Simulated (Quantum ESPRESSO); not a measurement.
# Holding the magnetic moment of MnS

MnS, cubic, space group Fm3̄m (No. 225), a = 5.209 Å. The total spin moment was held at a series of values (the cell holds 2 atoms), computed with PBE+U in Quantum ESPRESSO (a plane-wave cutoff of 544 eV and 8 × 8 × 8 k-points), with U = 4 eV on Mn d. The second plot shows the slope dE/dM, which is the magnetic field needed to hold each moment. Energies count from the state without a moment.

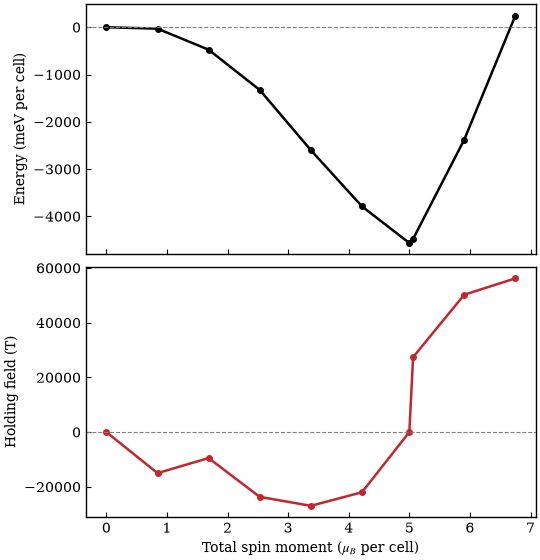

The energy falls as soon as a moment forms, so the state without spin is unstable. A run with a free moment settles at 5.00 μB per cell, where the slope vanishes. The lowest point of the curve is 4560 meV below the state without spin. Holding 6.75 μB would take about 56000 T, far more than any laboratory magnet gives. Only uniform moments are compared here, while the real crystal is an antiferromagnet below about 150 K (arXiv:1108.4537).

Measured cost of this study's runs, whether or not they are used above (Quantum ESPRESSO, whole script, PBE+U, spin-polarised, MnS, 2 atoms, k-mesh 8×8×8, cutoff 544.2 eV): 10 runs, 23 to 49 s each, on 2 MPI ranks of Arm Neoverse N1, shared host.

[This study's Quantum ESPRESSO runs used version 7.5.]
